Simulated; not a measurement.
## Electronic structure of C in real space

The calculation's input:

```
crystal:
  lattice:
    - [2.5221, 0.0, 0.0]
    - [-1.26105, 2.1842026709, 0.0]
    - [0.0, 0.0, 4.1186]
  atoms:
    - { symbol: C, position: [0.6666666667, 0.3333333333, 0.9375] }
    - { symbol: C, position: [0.3333333333, 0.6666666667, 0.4375] }
    - { symbol: C, position: [0.6666666667, 0.3333333333, 0.5625] }
    - { symbol: C, position: [0.3333333333, 0.6666666667, 0.0625] }
hamiltonian:
  xc: { exchange: pbe, correlation: pbe, exx: { coeff: 0.25, omega: 0.3 } }
  pseudopotentials: { kind: paw }
kpoints:
  mp_grid: { grid: [6, 6, 4] }
  band_path:
    path:
      - [[0.0, 0.0, 0.0], [0.5, 0.0, 0.0], [0.3333333333, 0.3333333333, 0.0], [0.0, 0.0, 0.0], [0.0, 0.0, 0.5], [0.5, 0.0, 0.5], [0.3333333333, 0.3333333333, 0.5], [0.0, 0.0, 0.5]]
      - [[0.5, 0.0, 0.5], [0.5, 0.0, 0.0]]
      - [[0.3333333333, 0.3333333333, 0.0], [0.3333333333, 0.3333333333, 0.5]]
    npoints: 4
scf:
  occupations: { method: fermi_dirac, width: 0.05 }
  n_extra_bands: 10
output:
  forces: true
  stress: true
  eigenvalues: true
  fatbands: false
  write_density: true
  write_potential: true
  elf: true
  volumetric_format: npy
```

Launched as:

```sh
dft run input.yaml --threads 2 --pin off --max-ram 5632MiB --backend cpu --events-out ev --progress --plain --runs-dir out
```

Below, planes, directions and counts refer to the conventional cell (a = 2.52 Å, b = 2.52 Å, c = 4.12 Å, α = 90.00°, β = 90.00°, γ = 120.00°).

Space group P6₃/mmc; computed pressure about −6 GPa in this cell.

Theory: Kohn-Sham DFT of a periodic cell, HSE03, built-in PAW.

Core electrons are frozen (PAW), and the valence fields are smoothed inside the atomic spheres.

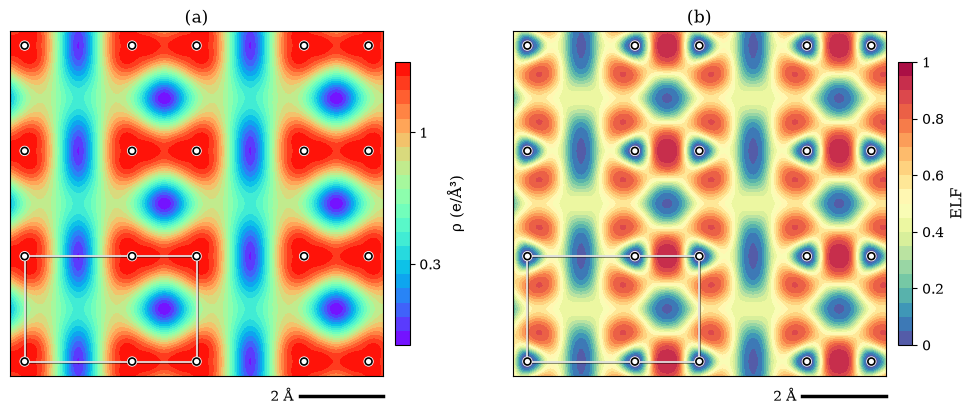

Figure 1. (a) valence charge density (pseudo); (b) electron localisation function on the (11̄0) plane of the conventional cell. Circles mark the nuclei in the plane (C).

What do the fields say about this system?

Answer.
- The plane passes through C nuclei.
- Atoms just off the plane (C, 0.7 Å away) can leave unmarked features too.
- C–C (1.54 Å): the density is about 1.6 e/Å³ at the midpoint; the ELF peaks at about 0.95 between the atoms, as expected for localised, covalent bonding.
- Between the atoms the lowest density in this plane is 0.14 e/Å³.

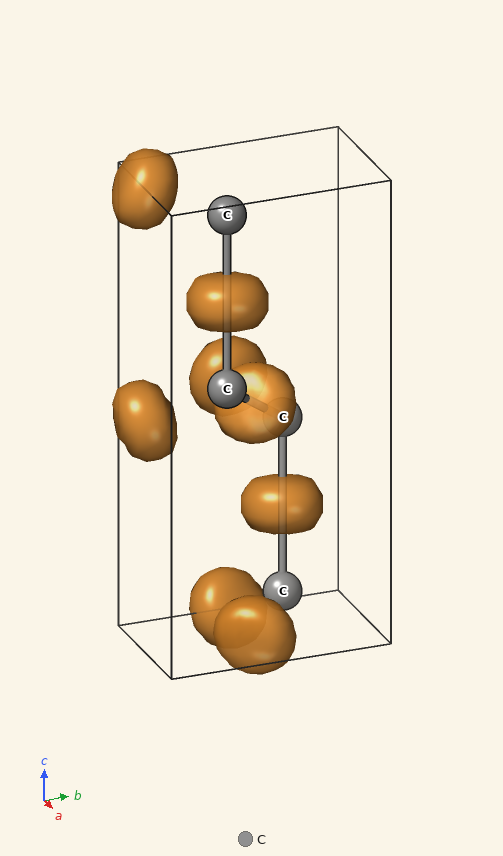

Figure 2. Isosurface of the ELF at 0.85 (orange), seen slightly off an axis. Only the valence region is drawn (cores and ρ < 0.01 e/Å³ removed). Sticks mark near contacts.

What do the ELF domains correspond to?

Answer. At this value the surface marks out eight regions between bonded C–C atoms (shared pairs), counted in one cell of 4 atoms. Regions shared between cells count once.

Does the calculation make it a metal, or give it a gap?

Answer. It is gapped, with a Kohn–Sham gap of 4.2 eV on the k-point mesh (the band edges may lie off the mesh, which would make the gap smaller).

Time and hardware: the HSE03 band structure behind this (4 atoms in its input) took 3 min (wall time) on 2 threads of Intel Xeon at 2.5 GHz (Skylake/Cascade Lake), with a peak memory of 0.54 GiB. The host was shared, so the time is rough. The program was a development build.
